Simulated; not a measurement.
## Moving the knobs of a GW run on MoS2 (P-6m2)

Aim: change settings of a G0W0 run on MoS2 (P-6m2) and see what moves.

Program: an electronic-structure code. Level of theory: G0W0 on LDA, plane waves, PAW; PAW set soft_1. Results are calculated unless marked as measured.

**1. Starting point**

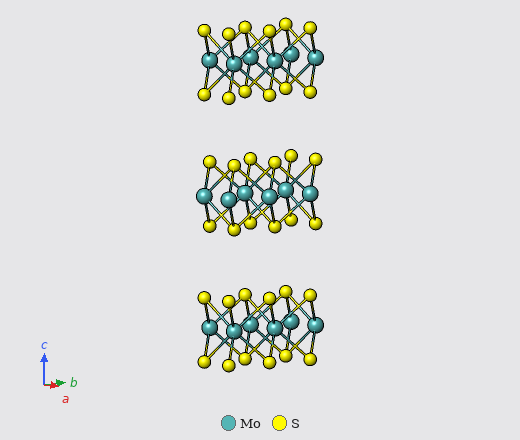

The cell as given, from the side, with the c axis up (molybdenum teal, sulfur yellow). 2×3×1 cells are drawn.

The cell and positions are those that the Materials Project relaxed with its own functionals (PBE, PBE+U or r2SCAN), kept fixed. This is not the form that MoS2 usually takes at ambient conditions.

**2. The base run: 6×6×1 mesh, 170 empty bands, screening to 45 eV, PAW set soft_1 files**

G0W0 replaces the xc potential by the self-energy, built once from these orbitals. Only a window of levels is corrected, while the sums run over the empty bands that the input names. This step takes PAW set soft_1 files.

input.yaml reads:

```yaml
crystal:
  lattice:
    - [3.1840155185, 0.0, 0.0]
    - [-1.5920077592, 2.757438325, 0.0]
    - [0.0, 0.0, 28.3873198]
  atoms:
    - { symbol: Mo, position: [0.66666667, 0.33333333, 0.0] }
    - { symbol: Mo, position: [0.33333333, 0.66666667, 0.77183523] }
    - { symbol: Mo, position: [0.33333333, 0.66666667, 0.22816477] }
    - { symbol: S, position: [0.33333333, 0.66666667, 0.05466588] }
    - { symbol: S, position: [0.66666667, 0.33333333, 0.82650691] }
    - { symbol: S, position: [0.66666667, 0.33333333, 0.28281249] }
    - { symbol: S, position: [0.33333333, 0.66666667, 0.94533412] }
    - { symbol: S, position: [0.66666667, 0.33333333, 0.71718751] }
    - { symbol: S, position: [0.66666667, 0.33333333, 0.17349309] }
kpoints:
  mp_grid: { grid: [6, 6, 1] }
hamiltonian:
  xc: lda
  pseudopotentials: { kind: paw, paw: { folder: soft_1 }, xc_functional: pbe }
scf:
  occupations: { method: fixed }
gw:
  n_empty_bands: 170
  ecut_chi: 45
  qp_bands: [v3, c3]
  qp_kpoints: band_edges
  screening: { model: contour_deformation }
```

Started as:

```sh
> dft run input.yaml --threads 3 --pin off --max-ram 92160MiB --backend cuda --events-out ev --progress --plain --runs-dir out --devices 1 --max-vram 13GiB
```

Numbers of over 12 decimals in the logs are rounded to 6 here.

The log of the run:

```text
GPUs: using 1 of 1 available (devices: 1).
Engine: dft, x86_64-unknown-linux-gnu
Pseudopotentials: kind: paw
Pseudopotential: Mo, paw, valence charge 14, recommended cutoff 420 eV (normal), soft_1/Mo.paw
Pseudopotential: S, paw, valence charge 6, recommended cutoff 420 eV (normal), soft_1/S.paw
Functional definition: SPW92
  exchange = slater_x
  correlation = pw_c
device memory: the entry about to start is reckoned to put 4.0 GiB on a device that reports 36.5 GiB free (of which the cap on the GPU budget leaves the run 13.0 GiB)
GPU FFT provider: cuFFT
GPU libraries: cuBLAS 13.8.2, cuFFT 12.4.0, cuSOLVER 12.3.4
Crystal: 9 atoms, lattice volume = 249.233 Å³
Basis set: ecut = 420 eV, 4895 PW (Γ)
Bands: 48, of which v1, the nominal top of the filled ones, is band 39 counted from 1 (38 counted from 0)
Symmetry: 12 space group operations
Space group: P-6m2 (ITA 187), of the structure as read, at distance tolerance 6.3e-5 Å
k-points: 7 of 36 (time reversal used)
Non-local potential: Mo, projectors of the file, l = 0: 3, l = 1: 2, l = 2: 2, l = 3: 1
Non-local potential: S, projectors of the file, l = 0: 2, l = 1: 2, l = 2: 1
PAW form: soft (Blöchl's): semilocal exchange-correlation on the pseudo side does not see the compensation charge
PAW frozen core: Mo, regenerated for the run's functional, and the local potential with it (the file was generated under x = pbe(κ = 0.804, μ = 0.219515), c = pbe(β = 0.066725))
PAW frozen core: S, regenerated for the run's functional, and the local potential with it (the file was generated under x = pbe(κ = 0.804, μ = 0.219515), c = pbe(β = 0.066725))
PAW one-centre angular grid: Mo, 590 points (default); XC on 64 Gauss nodes
PAW one-centre angular grid: S, 110 points (default); XC on 64 Gauss nodes
Initial density: superposition of atomic densities (neutral atoms: chi_scale 0, normalization atom)
Initial wavefunctions: pseudopotential atomic-orbital guess
GPU buffer pool allocated for 110592 grid points (all kernels)
GPU transforms: local potential and band sums: pruned to the plane-wave sphere, on 24×24×192
Functional: x = slater, c = lda
SCF iter   1: F=—  HF=-19759.002567 eV  |F-HF|=—  |Δ(HF+E_count)|=         —  Δρ=7.09e-2  dr2=1.90e1  ethr=3.10e-3  ⟨swp⟩=5.6  Hψ=1526  notcnv=0  defer=27
preconditioner: auto → Resta (q_TF=auto, 2.248 Å⁻¹)  ε∞=5.1  [insulator: Δε(μ)=1.176 eV  Ē_g=8.563 eV  n_scr=20 (ndim 8)  ℏωp=17.3 eV  f_vac=0.320  ε∞_Penn≈5.1  vacuum switching on, ρ_ref=5.3e-3 e/Å³]
SCF iter   2: F=—  HF=-19755.303012 eV  |F-HF|=—  |Δ(HF+E_count)|=    3.70e0  Δρ=2.88e-2  dr2=5.42e0  ethr=3.10e-3  ⟨swp⟩=3.9  Hψ=841  notcnv=0  defer=36
SCF iter   3: F=—  HF=-19754.611248 eV  |F-HF|=—  |Δ(HF+E_count)|=   6.92e-1  Δρ=1.49e-2  dr2=5.39e-1  ethr=3.10e-3  ⟨swp⟩=3.0  Hψ=558  notcnv=0  defer=35
[...]
E_vxc        = -1155.777091  (∫ρ·V_xc dr)
  E_paw        = -12760.060542  (= ΣΔE_a)
  E_vpaw       = -549.615462  (= ΣTr[D̂ρ^β])
  E_aug_tail   = 0.000116  (compensation charges beyond the density's cutoff)
  E_ewald      = 12702.230137
  E_core_change = 2.337633  (= ΣΔE_core)
  E_smearing   = -0.000000  (= −TS)
  E_closure    = 0.000000  (closes the sum)
  Σ components = -19754.443119   (vs F -19754.443119, Δ=0.00e0)
--- Band table (eV; the first three rows and the last of 7) ---
  k-point 0: bands = [... 35 lower, 3.0798, 4.0347, 4.4295, 4.7118, 6.9957, 6.9957, 7.0019, 7.0019, ... 5 higher]
  k-point 1: bands = [... 35 lower, 3.4693, 3.8754, 4.0493, 4.1386, 6.4280, 6.5597, 6.7128, 6.7522, ... 5 higher]
  k-point 2: bands = [... 35 lower, 2.8691, 3.2128, 3.2815, 3.3278, 6.3891, 6.4238, 6.4545, 6.4832, ... 5 higher]
  k-point 6: bands = [... 35 lower, 2.1923, 4.1635, 4.1994, 4.2337, 5.8583, 5.8592, 5.8594, 7.0272, ... 5 higher]
--- G₀W₀: contour deformation, 7 samples at zero and on the imaginary axis and 1 off it, 36 q-points, 170 empty bands' worth ---
  eigenvalues of the whole cell's RPA ε∞ on this k-mesh (on a slab, of 1 + 4πα/V) = 2.1770, 10.7941, 10.7941; static W/v taken at q = 0 is 0.199141
  bands read: the sum over 209 bands ends inside a degenerate multiplet in 1 slot, whose members it reads at an even weight; the widest, k=0: bands 209 to 210 (counted from 1) at 1/2 each
  gw.qp_kpoints: band_edges: 6 of 7 stored k-points solved, in 1 pass; an edge of the gap read off the rows below is read off those points alone
    valence top: of the k-points left out ik 2 came nearest to being solved in a further pass, in band 39 (counted from 1, as in the quasiparticle table): it holds the edge there only if its correction is more favourable than any solved in that band by at least 1.286 eV; those differ by 0.306 eV
    conduction bottom: of the k-points left out ik 2 came nearest to being solved in a further pass, in band 40 (counted from 1, as in the quasiparticle table): it holds the edge there only if its correction is more favourable than any solved in that band by at least 0.436 eV; those differ by 0.308 eV
    ik  band        ε_KS         Σx   Σc(E_QP)       V_xc       Z   E_QP_lin       E_QP  E_QP is
     0    37      4.0347   -18.3670     1.3586   -17.5575  0.7328     4.5784     4.5837  root
     0    38      4.4295   -18.9408     1.2930   -18.2287  0.7362     5.0054     5.0103  root
     0    39      4.7118   -19.4141     1.1481   -18.9214  0.7389     5.3621     5.3673  root
     0    40      6.9957   -13.6826    -3.8041   -18.6103  0.7393     8.1664     8.1193  root
     0    41      6.9957   -13.6826    -3.8041   -18.6103  0.7393     8.1664     8.1193  root
     0    42      7.0019   -13.6575    -3.8050   -18.5908  0.7360     8.1808     8.1302  root
     1    37      3.8754   -19.0193     1.5159   -18.0827  0.7309     4.4489     4.4548  root
     1    38      4.0493   -19.2535     1.5156   -18.3157  0.7331     4.6216     4.6270  root
[...]
6    39      4.2337   -19.3998     0.9360   -19.2174  0.7371     4.9802     4.9873  root
     6    40      5.8583   -16.0322    -3.4107   -20.6765  0.7370     7.1287     7.0919  root
     6    41      5.8592   -16.0301    -3.4047   -20.6761  0.7328     7.1404     7.1004  root
     6    42      5.8594   -16.0292    -3.4046   -20.6750  0.7328     7.1405     7.1005  root
[key lines of the parts left out:]
SCF converged after 11 iterations
Free energy (F): -19754.443119 eV
Fermi energy:    4.711845 eV
```

Elapsed: 27 s, on 1 × NVIDIA H100 80GB HBM3 (shared by 6 runs) with 3 threads of AMD EPYC 7R13 (Zen 3), shared host; peak memory 1.2 GiB; 47 s of CPU time.

Reading the cycles: dr2 is the Hartree energy of the density residual (eV), the measure of convergence; HF is the Harris–Foulkes estimate of the energy, which meets the free energy F at convergence.

This step gave:

```
bands summed                                 : 209
RPA ε∞ on this mesh (eigenvalues)            : 2.177, 10.79, 10.79
plane waves in the screening matrix          : 169
q-points in the mesh                         : 36
G0W0 gap on the mesh                         : 1.610 eV
k of the valence top                         : 0, 0, 0
k of the conduction bottom                   : 0.1667, 0.1667, 0
starting gap on the mesh                     : 1.146 eV
Z at the valence top                         : 0.7389
Z at the conduction bottom                   : 0.7464
least direct G0W0 gap on the computed points : 2.105 eV
```

The gap on the mesh goes from 1.15 eV to 1.61 eV, a correction of +0.46 eV, though a band edge has moved to another state.

**3. Variant: static remainder**

This step: G0W0 on LDA, plane waves, norm-conserving pseudopotentials.

Edit input.yaml of step 2 so:

```diff
@@ -19,3 +19,3 @@
   xc: lda
-  pseudopotentials: { kind: paw, paw: { folder: soft_1 }, xc_functional: pbe }
+  pseudopotentials: { kind: nc }
 scf:
@@ -23,4 +23,4 @@
 gw:
-  n_empty_bands: 170
-  ecut_chi: 45
+  n_empty_bands: 263
+  ecut_chi: 100
   qp_bands: [v3, c3]
@@ -28 +28,2 @@
   screening: { model: contour_deformation }
+  static_remainder: true
```

The log of the run:

```text
Warning: gw takes pair_densities: pseudo, which can misplace gaps by tens of per cent, since gw.static_remainder lacks the terms of the atoms
GPUs: using 1 of 1 available (devices: 1).
[...]
GPU FFT provider: cuFFT
GPU libraries: cuBLAS 13.8.2, cuFFT 12.4.0, cuSOLVER 12.3.4
Crystal: 9 atoms, lattice volume = 249.233 Å³
Basis set: ecut = 1088.45545 eV, 20415 PW (Γ)
Bands: 48, of which v1, the nominal top of the filled ones, is band 39 counted from 1 (38 counted from 0)
Symmetry: 12 space group operations
[...]
k-points: 7 of 36 (time reversal used)
[...]
GPU buffer pool allocated for 414720 grid points (all kernels)
[...]
SCF iter   1: F=—  HF=-7563.050958 eV  |F-HF|=—  |Δ(HF+E_count)|=         —  Δρ=7.11e-2  dr2=1.85e1  ethr=3.10e-3  ⟨swp⟩=6.3  Hψ=1567  notcnv=0  defer=38
[...]
SCF iter  11: F=-7558.684096 eV  HF=-7558.684096 eV  |F-HF|=2.76e-10  |Δ(HF+E_count)|=   1.65e-8  Δρ=1.49e-6  dr2=1.15e-8  ethr=1.28e-10  ⟨swp⟩=15.6  Hψ=1756  notcnv=0
SCF 1 converged in 11 iterations: F = -7558.684096 eV  dr2 = 1.15e-8
[...]
NSCF: frozen V_eff on 7 k-points
[...]
G₀W₀ screening: q 1/7
[... further progress lines ...]
SCF converged after 11 iterations
Free energy (F): -7558.684096 eV
[...]
Internal energy: -7558.684096 eV  (E = F + TS)
E sigma→0 (E₀):  -7558.684096 eV
Fermi energy:    4.778413 eV
[...]
--- Band table (eV; the first three rows and the last of 7) ---
  k-point 0: bands = [... 35 lower, 3.1479, 4.1025, 4.4967, 4.7784, 7.0657, 7.0657, 7.0719, 7.0719, ... 5 higher]
  k-point 1: bands = [... 35 lower, 3.5350, 3.9425, 4.1157, 4.2047, 6.4971, 6.6290, 6.7828, 6.8231, ... 5 higher]
  k-point 2: bands = [... 35 lower, 2.9360, 3.2797, 3.3484, 3.3948, 6.4590, 6.4938, 6.5245, 6.5533, ... 5 higher]
  k-point 6: bands = [... 35 lower, 2.2552, 4.2331, 4.2690, 4.3033, 5.9290, 5.9300, 5.9302, 7.0958, ... 5 higher]
[...]
static-remainder magnitude (band-truncation diagnostic): 1.3533 eV
[...]
0    37      4.1025   -16.3091     0.8584   -15.1668  0.7251     3.8167     3.8185  root
     0    38      4.4967   -16.6458     0.7482   -15.5603  0.7276     4.1573     4.1594  root
     0    39      4.7784   -16.9430     0.5662   -16.0569  0.7296     4.4569     4.4585  root
     0    40      7.0657   -11.0838    -4.3448   -15.5228  0.7302     7.1601     7.1598  root
     0    41      7.0657   -11.0838    -4.3448   -15.5228  0.7302     7.1601     7.1598  root
     0    42      7.0719   -11.0617    -4.3365   -15.5064  0.7270     7.1804     7.1801  root
     1    37      3.9425   -16.8434     0.9968   -15.5597  0.7228     3.6538     3.6556  root
     1    38      4.1157   -16.9407     0.9754   -15.6331  0.7245     3.7812     3.7835  root
[...]
6    39      4.3033   -17.0199     0.3585   -16.4559  0.7293     4.0971     4.0978  root
     6    40      5.9290   -13.3180    -4.0056   -17.5511  0.7278     6.1574     6.1565  root
     6    41      5.9300   -13.3160    -3.9891   -17.5507  0.7237     6.1767     6.1755  root
     6    42      5.9302   -13.3153    -3.9890   -17.5498  0.7237     6.1769     6.1757  root
```

Elapsed: 68 s, on 1 × NVIDIA H100 80GB HBM3 (shared by 6 runs) with 3 threads; peak memory 2.2 GiB; 1.8 min of CPU time.

Against the base:

```tsv
setting	base	variant
files	PAW set soft_1	norm-conserving
empty bands	170	263
screening cutoff (eV)	45	100
static remainder	-	true
```

```tsv
quantity	variant	base
starting gap on the mesh	1.151	1.146
G0W0 gap on the mesh	1.698	1.610
least direct G0W0 gap on the computed points	2.059	2.105
Z at the valence top	0.730	0.739
Z at the conduction bottom	0.728	0.746
```

**4. Outcome**

* base: 1.61 eV, 27 s
* static remainder: 1.70 eV, 68 s

Static remainder: the gap moves by +0.09 eV and the time by a factor of 2.5 (the plane-wave cutoff goes from 420 to 1088.46 eV); such settings are too crude to quote. The variant differs from the base in files, empty bands, screening cutoff and static remainder together, so the change can't be laid to one of them. This option needs pseudo pair densities, which the log warns can misplace gaps. All runs here use a coarse mesh and modest cutoffs; they test settings and are not final values. The many-body steps are scalar-relativistic: spin-orbit coupling is not in them.

[Paths, hosts, dates, memory and timing lines, banners, echoed tables and standing remarks are left out of the program output.]

[Logs are printed without paths, hosts, clocks, repeated set-up lines and the standing remarks that a program may print on its own settings, such as how far it seeks lower states.]

[Runs of the session that timed out or met a known fault of the program may be left out.]

[Cells called generated may have been cut or substituted from an entry of the Crystallography Open Database or the Materials Project.]

[Hosts, paths, dates, database ids (printed as entryN), source tags and the programs' standing remarks are cut or masked in the printed files.]
